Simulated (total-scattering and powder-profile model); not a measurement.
# CuO: G(r) from the crystal structure

Tenorite (CuO) in the monoclinic space group C2/c, a = 4.684 Å, b = 3.423 Å, c = 5.129 Å and β = 99.5°. The reduced pair distribution function G(r) below was computed from this structure for X-rays, with data up to Q = 22 Å⁻¹.

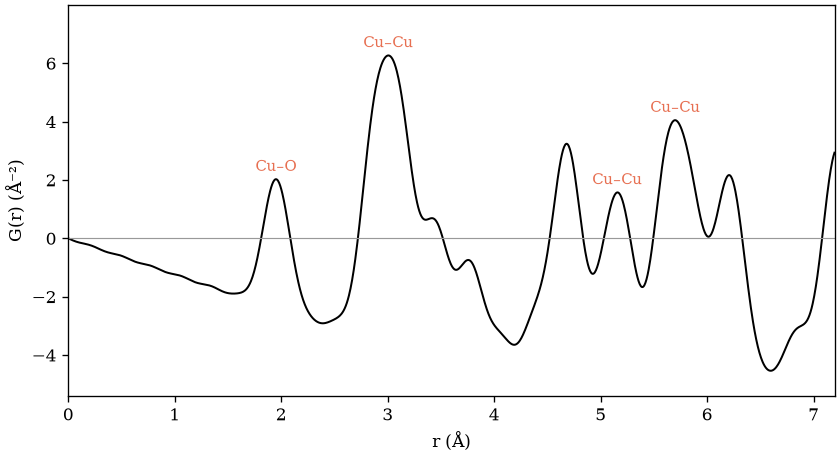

The first peak, at 1.95 Å, comes from Cu–O pairs: in the structure Cu has four O neighbours at 1.96 Å. Next come O–O pairs at 2.62 Å. With X-rays a pair counts by the product of its electrons: Cu–Cu weighs 13 times as much as O–O. Below the first distance there are no pairs, so G(r) falls along −4πρ₀r, here with ρ₀ = 0.099 atoms/Å³; the ripples on that line and between the peaks come from the cut at Q = 22 Å⁻¹.

| pair | distance (Å) | neighbours per first atom |
| --- | --- | --- |
| Cu–O | 1.96 | 4 |
| O–O | 2.62 | 2 |
| Cu–O | 2.78 | 2 |
| Cu–Cu | 2.90 | 4 |
| O–O | 2.90 | 4 |
| Cu–Cu | 3.08 to 3.17 | 6 |
| O–O | 3.38 to 3.42 | 4 |
